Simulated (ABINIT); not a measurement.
# RbCl (Fm-3m): Bethe-Salpeter spectra with ABINIT, part 2 of 3

Wanted: excitons and ε₂ of RbCl (Fm-3m), with cost.

ABINIT 10.8.3; PBE and many-body steps on it, plane waves. Known limits of the many-body steps: not at the basis limit; no spin-orbit coupling; bindings not settled in the k mesh.

So far. Step 5 (Excitons): The lowest state lies at 6.647 eV, 1.251 eV under the direct gap. Step 6 (Triplet (no exchange term)): The lowest triplet lies at 6.591 eV; without spin-orbit coupling triplets are dark, so no spectrum is read.

**7. Beyond Tamm-Dancoff**

Level of this step: Bethe-Salpeter equation on PBE with a scissors shift, plane waves, norm-conserving pseudopotentials (ABINIT).

File run.abi:

```
acell 3*1.0 Angstrom
rprim 
  -0.000000000000 3.289500000000 3.289500000000
  3.289500000000 -0.000000000000 3.289500000000
  3.289500000000 3.289500000000 -0.000000000000
ntypat 2
znucl 37 17
natom 2
typat 1 2
xred 
  0.000000000000 0.000000000000 0.000000000000
  0.500000000000 0.500000000000 0.500000000000
pp_dirpath "pseudos"
pseudos "Rb.upf, Cl.upf"
ecut 25
ngkpt 4 4 4
nshiftk 1
shiftk 0 0 0
kptopt 1
chksymbreak 0
istwfk *1
occopt 1
irdwfk 1
optdriver 99
bs_calctype 1
mbpt_sciss 2.895 eV
bs_loband 6
nband 12
bs_exchange_term 1
bs_coulomb_term 11
bs_coupling 1
bs_algorithm 1
bs_freq_mesh 0 12 0.1 eV
zcut 0.15 eV
ecuteps 4
ecutwfn 12.5
inclvkb 2
irdscr 1
indata_prefix "in"
outdata_prefix "out"
tmpdata_prefix "tmp"
```

Run with:

```sh
$ OMP_NUM_THREADS=1 mpirun -n 4 abinit run.abi > log
```

Numbers of over 12 decimals in the logs are rounded to 6 here.

The log of the run:

```text
.Version 10.8.3 of ABINIT. v10.8.2 released Aug 2026.

 Symmetries : space group Fm -3 m (#225); Bravais cF (face-center cubic)
[... echo of the input left out ...]
== DATASET  1 ==================================================================
-   mpi_nproc: 4, omp_nthreads: 1 (-1 if OMP is not activated)

--- !DatasetInfo
iteration_state: {dtset: 1, }
dimensions: {natom: 2, nkpt: 8, mband: 12, nsppol: 1, nspinor: 1, nspden: 1, mpw: 1036, }
cutoff_energies: {ecut:  12.5, pawecutdg:  -1.0, }
electrons: {nelect:   1.60000000E+01, charge:   0.00000000E+00, occopt:   1.00000000E+00, tsmear:   1.00000000E-02, }

 Exciton: Calculation of dielectric properties by solving the Bethe-Salpeter equation
 in frequency domain and reciprocal space on a transitions basis set.
 Based on a program developed by L. Reining, V. Olevano, F. Sottile,
 S. Albrecht, and G. Onida. Incorporated in ABINIT by M. Giantomassi.

.Using double precision arithmetic ; gwpc =  8

[... cell and pseudopotentials left out ...]
--------------------------------------------------------------------------------

 ==== K-mesh for the wavefunctions ====
 Number of points in the irreducible wedge :     8
[... list of points left out ...]
 Together with 48 symmetry operations and time-reversal symmetry
 yields    64 points in the full Brillouin Zone.

 ==== Q-mesh for the screening function ====
 Number of points in the irreducible wedge :     8
[... list of points left out ...]
 Together with 48 symmetry operations and time-reversal symmetry
 yields    64 points in the full Brillouin Zone.

 vcoul_init : cutoff-mode = AUXILIARY_FUNCTION
 q-points for optical limit:   1
     1)      0.000010    0.000020    0.000030
 setmesh: FFT mesh size selected  =    24x   24x   24
[...]
q = (  0.000000  1.142400  0.000000) [r.l.u.]
 q = (  0.000000  0.000000  1.142400) [r.l.u.]
 q = (  0.000000  0.989348  0.989348) [r.l.u.]
 q = (  0.989348  0.000000  0.989348) [r.l.u.]
 q = (  0.989348  0.989348  0.000000) [r.l.u.]
 Number of electrons calculated from density =   15.9965; Expected =   16.0000
 average of density, n =  0.033297
 r_s =    1.9283
 omega_plasma =   17.6019 [eV]

. Writing resonant excitonic Hamiltonian on file out_BSR; file size=   0.00 [Gb].
. Writing coupling excitonic Hamiltonian on file out_BSC; file size=   0.00 [Gb].
. Direct diagonalization of the full excitonic Hamiltonian, Matrix size= 1536
. Using LAPACK sequential version to solve FHv = ev with H positive definite.
 First excitonic eigenvalue:    6.65 [eV].
 Last  excitonic eigenvalue:   12.90 [eV].

 GW  direct gap       7.90  0.00 [eV]
 EXC direct gap       6.65  0.00 [eV]
 EXC binding energy   1.25  0.00 [eV]

 Excitonic eigenvalues up to the GW energy gap [eV]
769 (  6.65  0.00)
770 (  6.65  0.00)
771 (  6.65  0.00)
772 (  7.59  0.00)
773 (  7.60  0.00)
774 (  7.60  0.00)

 Macroscopic dielectric function:
 omega [eV] <KS_RPA_nlf>  <GW_RPA_nlf>  <BSE>
   0.0000   1.7869   0.0000   1.5766   0.0000   1.6746   0.0000
   0.1000   1.7870   0.0004   1.5766   0.0001   1.6747   0.0003
   0.2000   1.7874   0.0008   1.5768   0.0003   1.6750   0.0006
[...]
0.8000   1.7954   0.0033   1.5797   0.0012   1.6806   0.0023
   0.9000   1.7977   0.0037   1.5806   0.0014   1.6822   0.0026

 Writing KS-RPA macroscopic dielectric function without local fields to file: out_RPA_NLF_MDF
 Writing GW-RPA macroscopic dielectric function without local fields to file: out_GW_NLF_MDF
 Writing EXC Macroscopic dielectric function to file: out_EXC_MDF

== END DATASET(S) ==============================================================
================================================================================

 -outvars: echo values of variables after computation  --------
           etotal      0.0000000000E+00
            nband          12
             nkpt           8
          spgroup         225
 [... the other variables as echoed above ...]

 Calculation completed.
```

Run time: 58 s. Hardware: 4 MPI ranks of Arm Neoverse V1, shared host; peak memory 0.38 GiB.

This step gave:

```
direct gap of the transition levels              : 7.898 eV
transitions in the window                        : 768
lowest state                                     : 6.65 eV
binding of the lowest state below the direct gap : 1.248 eV
Coulomb term of one mesh cell                    : 1.127 eV
```

The binding is 1.1 times the screened Coulomb term of one mesh cell (1.13 eV), so it is not shown settled.

The lowest state lies at 6.650 eV, 1.248 eV under the direct gap.

**8. Dielectric constant by perturbation theory**

The response to a uniform field gives ε∞, a yardstick for the screening that GW builds on its mesh.

This step: DFT, PBE, linear response to an electric field, plane waves, norm-conserving pseudopotentials.

File run.abi:

```
acell 3*1.0 Angstrom
rprim 
  -0.000000000000 3.289500000000 3.289500000000
  3.289500000000 -0.000000000000 3.289500000000
  3.289500000000 3.289500000000 -0.000000000000
ntypat 2
znucl 37 17
natom 2
typat 1 2
xred 
  0.000000000000 0.000000000000 0.000000000000
  0.500000000000 0.500000000000 0.500000000000
pp_dirpath "pseudos"
pseudos "Rb.upf, Cl.upf"
ecut 25
ngkpt 6 6 6
nshiftk 1
shiftk 0.5 0.5 0.5
chksymbreak 0
ndtset 3
nband 8
occopt 1
istwfk *1
nstep 60
tolwfr1 1e-18
iscf2 -3
rfelfd2 2
kptopt2 2
getwfk2 1
tolwfr2 1e-18
rfelfd3 3
kptopt3 2
getwfk3 1
getddk3 2
tolvrs3 1e-08
rfdir 1 1 1
nqpt2 1
nqpt3 1
qpt 0 0 0
prtwf3 0
prtden 0
optforces1 0
optstress1 0
kptopt1 1
indata_prefix "in"
outdata_prefix "out"
tmpdata_prefix "tmp"
```

The log of the run:

```text
.Version 10.8.3 of ABINIT. v10.8.2 released Aug 2026.

 DATASET    1 : space group Fm -3 m (#225); Bravais cF (face-center cubic)
[... echo of the input left out ...]
== DATASET  1 ==================================================================
-   mpi_nproc: 4, omp_nthreads: 1 (-1 if OMP is not activated)

--- !DatasetInfo
iteration_state: {dtset: 1, }
dimensions: {natom: 2, nkpt: 28, mband: 8, nsppol: 1, nspinor: 1, nspden: 1, mpw: 2880, }
cutoff_energies: {ecut:  25.0, pawecutdg:  -1.0, }
[...]
(from electric field response)
   if specified in the inputs, charge neutrality has been imposed
     j1       j2             matrix element
  dir pert dir pert     real part    imaginary part

[...]
2    2   3    4        -0.0000000000         0.0000000000
   3    2   3    4        -1.1651062121         0.0000000000

== END DATASET(S) ==============================================================
================================================================================

 -outvars: echo values of variables after computation  --------
          spgroup         225
 [... the other variables as echoed above ...]

 Calculation completed.
```

Elapsed: 94 s, on 4 MPI ranks; peak memory 0.45 GiB; 6.3 min of CPU time.

The field response gives a mean ε∞ of 2.34, which the model screening below takes as its input.

**9. Model screening**

This step: Bethe-Salpeter equation on PBE with a scissors shift, plane waves, norm-conserving pseudopotentials.

File run.abi:

```
acell 3*1.0 Angstrom
rprim 
  -0.000000000000 3.289500000000 3.289500000000
  3.289500000000 -0.000000000000 3.289500000000
  3.289500000000 3.289500000000 -0.000000000000
ntypat 2
znucl 37 17
natom 2
typat 1 2
xred 
  0.000000000000 0.000000000000 0.000000000000
  0.500000000000 0.500000000000 0.500000000000
pp_dirpath "pseudos"
pseudos "Rb.upf, Cl.upf"
ecut 25
ngkpt 4 4 4
nshiftk 1
shiftk 0 0 0
kptopt 1
chksymbreak 0
istwfk *1
occopt 1
irdwfk 1
optdriver 99
bs_calctype 1
mbpt_sciss 2.895 eV
bs_loband 6
nband 14
bs_exchange_term 1
bs_coulomb_term 21
bs_coupling 0
bs_algorithm 2
bs_freq_mesh 0 14 0.1 eV
zcut 0.15 eV
ecuteps 4
ecutwfn 12.5
inclvkb 2
mdf_epsinf 2.34
irdden 1
bs_haydock_niter 300
bs_haydock_tol -0.02 0
indata_prefix "in"
outdata_prefix "out"
tmpdata_prefix "tmp"
```

The log of the run:

```text
.Version 10.8.3 of ABINIT. v10.8.2 released Aug 2026.

 Symmetries : space group Fm -3 m (#225); Bravais cF (face-center cubic)
[... echo of the input left out ...]
== DATASET  1 ==================================================================
-   mpi_nproc: 4, omp_nthreads: 1 (-1 if OMP is not activated)

--- !DatasetInfo
iteration_state: {dtset: 1, }
dimensions: {natom: 2, nkpt: 8, mband: 14, nsppol: 1, nspinor: 1, nspden: 1, mpw: 1036, }
cutoff_energies: {ecut:  12.5, pawecutdg:  -1.0, }
[...]
0.1000   1.9774   0.0004   1.7262   0.0002   1.8511   0.0003
   0.2000   1.9779   0.0009   1.7264   0.0003   1.8514   0.0006
[...]
0.8000   1.9869   0.0037   1.7298   0.0014   1.8574   0.0024
   0.9000   1.9895   0.0042   1.7308   0.0016   1.8592   0.0028

== END DATASET(S) ==============================================================
================================================================================

 -outvars: echo values of variables after computation  --------
           etotal      0.0000000000E+00
            nband          14
             nkpt           8
          spgroup         225
 [... the other variables as echoed above ...]

 Calculation completed.
```

It took 44 s on 4 MPI ranks; peak memory 0.35 GiB; 2.9 min of CPU time.

Numbers from this step:

```
direct gap of the transition levels : 7.898 eV
transitions in the window           : 1152
Coulomb term of one mesh cell       : 1.055 eV
```

The ε₂ has structure finer than the step of the table below, so its rows give means over 1 eV, whole bins alone (the curve runs from 0 to 13.9 eV). Peaks (eV: height): BSE 6.8: 2.15, 7.8: 3.87, 9.2: 1.95, 10.0: 1.82, 10.8: 2.60, 11.2: 3.23, 12.6: 3.04; no electron-hole interaction 9.3: 2.88, 11.1: 3.90, 12.5: 3.70, 13.6: 3.90; Kohn-Sham, no shift 6.4: 2.85, 8.2: 3.93, 9.6: 3.70, 10.7: 3.91.

Mean over the three Cartesian directions of q; broadening 0.15 eV; transition window only. Limits: finite bands, cutoff and mesh; no spin-orbit coupling; exciton not shown settled in the k mesh. The ε₂ by photon energy; means over each step:

```csv
photon energy (eV),BSE,no electron-hole interaction,"Kohn-Sham, no shift"
1,0.00310,0.00176,0.0047
2,0.00680,0.00373,0.0106
3,0.0120,0.00615,0.0203
4,0.0210,0.00946,0.0469
5,0.0425,0.0147,0.270
6,0.184,0.0243,0.935
7,1.08,0.0564,1.67
8,1.92,0.281,2.68
9,1.57,1.13,1.52
10,1.41,1.71,3.06
11,2.37,2.59,2.15
12,2.05,1.72,0.520
13,1.71,3.08,0.0724
```

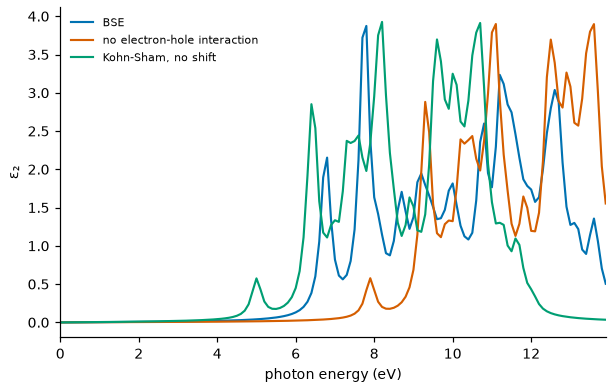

ε₂, plotted against photon energy.

**10. Empty states on the mesh, 6×6×6 mesh, 22 bands**

This step: DFT, PBE, plane waves, norm-conserving pseudopotentials.

File run.abi:

```
acell 3*1.0 Angstrom
rprim 
  -0.000000000000 3.289500000000 3.289500000000
  3.289500000000 -0.000000000000 3.289500000000
  3.289500000000 3.289500000000 -0.000000000000
ntypat 2
znucl 37 17
natom 2
typat 1 2
xred 
  0.000000000000 0.000000000000 0.000000000000
  0.500000000000 0.500000000000 0.500000000000
pp_dirpath "pseudos"
pseudos "Rb.upf, Cl.upf"
ecut 25
ngkpt 6 6 6
nshiftk 1
shiftk 0.11 0.21 0.31
kptopt 3
chksymbreak 0
iscf -2
irdden 1
istwfk *1
nband 22
nbdbuf 4
tolwfr 1e-09
nstep 60
prtvol 0
indata_prefix "in"
outdata_prefix "out"
tmpdata_prefix "tmp"
```

The log of the run:

```text
.Version 10.8.3 of ABINIT. v10.8.2 released Aug 2026.

 Symmetries : space group Fm -3 m (#225); Bravais cF (face-center cubic)
[... echo of the input left out ...]
== DATASET  1 ==================================================================
-   mpi_nproc: 4, omp_nthreads: 1 (-1 if OMP is not activated)

--- !DatasetInfo
iteration_state: {dtset: 1, }
dimensions: {natom: 2, nkpt: 216, mband: 22, nsppol: 1, nspinor: 1, nspden: 1, mpw: 2880, }
cutoff_energies: {ecut:  25.0, pawecutdg:  -1.0, }
[...]
-0.93112   -0.49279   -0.34480   -0.34477   -0.34467   -0.05274   -0.05202   -0.05188
   0.13381    0.24049    0.24272    0.24316    0.27809    0.27899    0.39565    0.55681
   0.55792    0.56363    0.60828    0.61978    0.62339    0.65091
 prteigrs : prtvol=0 or 1, do not print more k-points.

== END DATASET(S) ==============================================================
================================================================================

 -outvars: echo values of variables after computation  --------
            nband          22
             nkpt         216
          spgroup         225
 [... the other variables as echoed above ...]

 Calculation completed.
```

Wall time 66 s (4 MPI ranks); peak memory 0.45 GiB.

This step gave:

```yaml
gap: 5.053 eV
k_of_the_valence_top: 0.0183, 0.035, 0.0517
k_of_the_conduction_bottom: 0.0183, 0.035, 0.0517
least_direct_gap: 5.053 eV
k_points_computed: 216
lowest_point_of_the_top_converged_band_above_the_valence_top: 14.14 eV
```

On this mesh the gap is 5.053 eV.

**11. Denser, shifted k mesh (6×6×6)**

This step: Bethe-Salpeter equation on PBE with a scissors shift, plane waves, norm-conserving pseudopotentials.

Edit run.abi of step 10 so:

```diff
@@ -20,10 +20,23 @@
 chksymbreak 0
-iscf -2
+istwfk *1
+occopt 1
+irdwfk 1
+optdriver 99
+bs_calctype 1
+mbpt_sciss 2.895 eV
+bs_loband 6
+nband 14
+bs_exchange_term 1
+bs_coulomb_term 21
+bs_coupling 0
+bs_algorithm 2
+bs_freq_mesh 0 14 0.1 eV
+zcut 0.15 eV
+ecuteps 3
+ecutwfn 12.5
+inclvkb 2
+mdf_epsinf 2.34
 irdden 1
-istwfk *1
-nband 22
-nbdbuf 4
-tolwfr 1e-09
-nstep 60
-prtvol 0
+bs_haydock_niter 300
+bs_haydock_tol -0.02 0
 indata_prefix "in"
```

The log of the run:

```text
.Version 10.8.3 of ABINIT. v10.8.2 released Aug 2026.

 Symmetries : space group Fm -3 m (#225); Bravais cF (face-center cubic)
[... echo of the input left out ...]
== DATASET  1 ==================================================================
-   mpi_nproc: 4, omp_nthreads: 1 (-1 if OMP is not activated)

--- !DatasetInfo
iteration_state: {dtset: 1, }
dimensions: {natom: 2, nkpt: 216, mband: 14, nsppol: 1, nspinor: 1, nspden: 1, mpw: 1028, }
cutoff_energies: {ecut:  12.5, pawecutdg:  -1.0, }
[...]
0.1000   1.9711   0.0004   1.7222   0.0002   1.8850   0.0003
   0.2000   1.9715   0.0009   1.7224   0.0003   1.8854   0.0007
[...]
0.8000   1.9804   0.0036   1.7258   0.0014   1.8921   0.0027
   0.9000   1.9829   0.0041   1.7268   0.0016   1.8940   0.0031

== END DATASET(S) ==============================================================
================================================================================

 -outvars: echo values of variables after computation  --------
           etotal      0.0000000000E+00
            nband          14
             nkpt         216
          spgroup         225
 [... the other variables as echoed above ...]

 Calculation completed.
```

Run time: 7.3 min. Hardware: 4 MPI ranks; peak memory 2.1 GiB.

This step gave:

```yaml
direct_gap_of_the_transition_levels: 7.948 eV
transitions_in_the_window: 3888
coulomb_term_of_one_mesh_cell: 0.7032 eV
```

**12. Empty states on the mesh, 8×8×8 mesh, 22 bands**

This step: DFT, PBE, plane waves, norm-conserving pseudopotentials.

File run.abi:

```
acell 3*1.0 Angstrom
rprim 
  -0.000000000000 3.289500000000 3.289500000000
  3.289500000000 -0.000000000000 3.289500000000
  3.289500000000 3.289500000000 -0.000000000000
ntypat 2
znucl 37 17
natom 2
typat 1 2
xred 
  0.000000000000 0.000000000000 0.000000000000
  0.500000000000 0.500000000000 0.500000000000
pp_dirpath "pseudos"
pseudos "Rb.upf, Cl.upf"
ecut 25
ngkpt 8 8 8
nshiftk 1
shiftk 0.11 0.21 0.31
kptopt 3
chksymbreak 0
iscf -2
irdden 1
istwfk *1
nband 22
nbdbuf 4
tolwfr 1e-09
nstep 60
prtvol 0
indata_prefix "in"
outdata_prefix "out"
tmpdata_prefix "tmp"
```

The log of the run:

```text
.Version 10.8.3 of ABINIT. v10.8.2 released Aug 2026.

 Symmetries : space group Fm -3 m (#225); Bravais cF (face-center cubic)
[... echo of the input left out ...]
== DATASET  1 ==================================================================
-   mpi_nproc: 4, omp_nthreads: 1 (-1 if OMP is not activated)

--- !DatasetInfo
iteration_state: {dtset: 1, }
dimensions: {natom: 2, nkpt: 512, mband: 22, nsppol: 1, nspinor: 1, nspden: 1, mpw: 2881, }
cutoff_energies: {ecut:  25.0, pawecutdg:  -1.0, }
[...]
-0.93112   -0.49277   -0.34477   -0.34476   -0.34470   -0.05232   -0.05191   -0.05184
   0.13305    0.24103    0.24229    0.24254    0.27781    0.27832    0.39431    0.55994
   0.56053    0.56391    0.61226    0.61909    0.62112    0.65518
 prteigrs : prtvol=0 or 1, do not print more k-points.

== END DATASET(S) ==============================================================
================================================================================

 -outvars: echo values of variables after computation  --------
            nband          22
             nkpt         512
          spgroup         225
 [... the other variables as echoed above ...]

 Calculation completed.
```

It took 2.7 min on 4 MPI ranks; peak memory 0.74 GiB; 11 min of CPU time.

Numbers from this step:

```
gap                                                           : 5.031 eV
k of the valence top                                          : 0.0138, 0.0263, 0.0388
k of the conduction bottom                                    : 0.0138, 0.0263, 0.0388
least direct gap                                              : 5.031 eV
k points computed                                             : 512
lowest point of the top converged band, above the valence top : 14.11 eV
```

On this mesh the gap is 5.031 eV.

**13. Denser, shifted k mesh (8×8×8)**

This step: Bethe-Salpeter equation on PBE with a scissors shift, plane waves, norm-conserving pseudopotentials.

Edit run.abi of step 12 so:

```diff
@@ -20,10 +20,23 @@
 chksymbreak 0
-iscf -2
+istwfk *1
+occopt 1
+irdwfk 1
+optdriver 99
+bs_calctype 1
+mbpt_sciss 2.895 eV
+bs_loband 6
+nband 12
+bs_exchange_term 1
+bs_coulomb_term 21
+bs_coupling 0
+bs_algorithm 2
+bs_freq_mesh 0 14 0.1 eV
+zcut 0.15 eV
+ecuteps 3
+ecutwfn 12.5
+inclvkb 2
+mdf_epsinf 2.34
 irdden 1
-istwfk *1
-nband 22
-nbdbuf 4
-tolwfr 1e-09
-nstep 60
-prtvol 0
+bs_haydock_niter 300
+bs_haydock_tol -0.02 0
 indata_prefix "in"
```

The log of the run:

```text
.Version 10.8.3 of ABINIT. v10.8.2 released Aug 2026.

 Symmetries : space group Fm -3 m (#225); Bravais cF (face-center cubic)
[... echo of the input left out ...]
== DATASET  1 ==================================================================
-   mpi_nproc: 4, omp_nthreads: 1 (-1 if OMP is not activated)

--- !DatasetInfo
iteration_state: {dtset: 1, }
dimensions: {natom: 2, nkpt: 512, mband: 12, nsppol: 1, nspinor: 1, nspden: 1, mpw: 1027, }
cutoff_energies: {ecut:  12.5, pawecutdg:  -1.0, }
[...]
0.1000   1.7690   0.0004   1.5638   0.0001   1.6972   0.0003
   0.2000   1.7694   0.0008   1.5640   0.0003   1.6975   0.0006
[...]
0.8000   1.7772   0.0031   1.5669   0.0012   1.7033   0.0023
   0.9000   1.7794   0.0036   1.5677   0.0013   1.7049   0.0027

== END DATASET(S) ==============================================================
================================================================================

 -outvars: echo values of variables after computation  --------
           etotal      0.0000000000E+00
            nband          12
             nkpt         512
          spgroup         225
 [... the other variables as echoed above ...]

 Calculation completed.
```

It took 18 min on 4 MPI ranks; peak memory 3.7 GiB; 71 min of CPU time.

Numbers from this step:

- direct gap of the transition levels: 7.926 eV
- transitions in the window: 6144
- Coulomb term of one mesh cell: 0.5274 eV

(Continued in part 3 of 3.)

[Paths, hosts, dates, memory and timing lines, banners, echoed tables and standing remarks are left out of the program output.]

[Logs are printed without paths, hosts, clocks, repeated set-up lines and the standing remarks that a program may print on its own settings, such as how far it seeks lower states.]

[Runs of the session that timed out or met a known fault of the program may be left out.]

[Hosts, paths, dates, database ids (printed as entryN), source tags and the programs' standing remarks are cut or masked in the printed files.]

[G0W0 gaps are taken among the corrected bands and points alone; a level outside them can change the order at an edge.]

[Where the unnamed code stands beside ABINIT at settings called matched, ABINIT's density can come from a denser mesh and the files from another edition; pairs whose starting gaps differed by over 0.03 eV were left out, so agreement reads better than it is.]
